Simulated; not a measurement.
## Electronic structure of TiSi in real space

Input

```
crystal:
  lattice:
    - [3.798949, 0.0, 0.0]
    - [0.0, 1.806697, 2.139481]
    - [0.0, -1.806697, 2.139481]
  atoms:
    - { symbol: Ti, position: [0.0, 0.044836, 0.044836] }
    - { symbol: Si, position: [0.5, 0.556664, 0.556664] }
hamiltonian:
  xc: { exchange: pbesol, correlation: pbesol, exx: { coeff: 0.25 } }
  pseudopotentials: { kind: paw }
kpoints:
  mp_grid: { grid: [4, 5, 5] }
scf:
  occupations: { method: fermi_dirac, width: 0.05 }
output:
  forces: true
  stress: true
  eigenvalues: true
  write_density: true
  write_potential: true
  elf: true
  volumetric_format: npy
```

Below, planes, directions and counts refer to the conventional cell (a = 3.80 Å, b = 3.61 Å, c = 4.28 Å, α = 90.00°, β = 90.00°, γ = 90.00°).

Space group Amm2; a structure from a database of computed crystals, not necessarily the ambient phase; computed pressure about −5 GPa in this cell.

Computed with an electronic-structure code, Kohn-Sham DFT of a periodic cell, PBEsol0, built-in PAW.

Core electrons are frozen (PAW), and the valence fields are smoothed inside the atomic spheres.

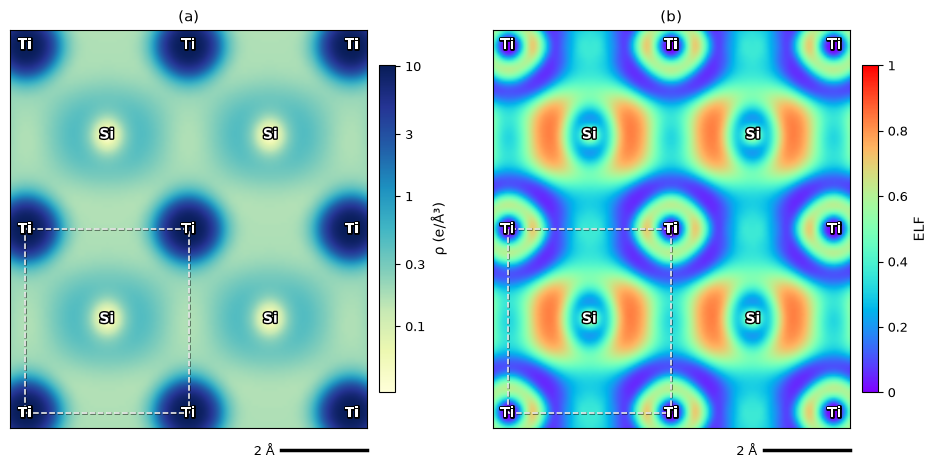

Figure 1. (a) valence charge density (pseudo); (b) electron localisation function on the (010) plane of the conventional cell.

Question: What does the map show?

Answer:
- The section cuts through Ti and Si sites.
- Ti–Si (2.82 Å): the density is about 0.23 e/Å³ at the midpoint; the ELF peaks at about 0.70 in the valence shell of Si, 1.0 Å from its nucleus, and is about 0.35 at the midpoint.
- Ti–Si (2.90 Å): ρ is about 0.21 e/Å³ halfway; the ELF peaks at about 0.70 in the valence shell of Si, 1.0 Å from its nucleus, and is about 0.35 at the midpoint.
- Between the atoms the lowest density in this plane is 0.16 e/Å³.
- The features right at Ti lie inside the PAW spheres, where the map follows smoothed inner orbitals and isn't to be read closely.

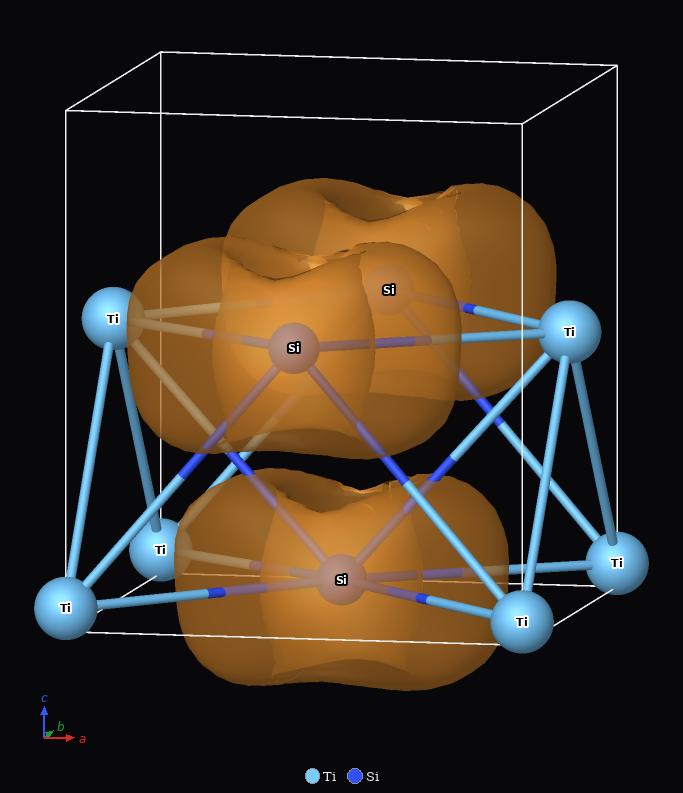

Figure 2. Isosurface of the ELF at 0.65 (orange), seen slightly off an axis. Core shells and regions of very low density are left out. Sticks mark near contacts.

Question: What do the ELF domains correspond to?

Answer: At this value the surface marks out two regions wrapped around Si (the valence shell of each), counted in one cell of 4 atoms. Any copies at cell faces, edges or corners count once.


Ti–Si (2.62 Å): the ELF peaks at about 0.75 in the valence shell of Si, 0.9 Å from its nucleus, and is about 0.40 at the midpoint. Ti–Ti (2.80 Å): the ELF is about 0.35 at the midpoint.

Question: Does the calculation give a band gap?

Answer: It is metallic or semimetallic at this level of theory: no gap opens.

The PBEsol0 single point behind this (2 atoms in its input) took 15 s of wall time on one NVIDIA H100 GPU, with 2 threads of AMD EPYC 7R13 (Zen 3). The host was shared, so the time is rough. The program was a development build.
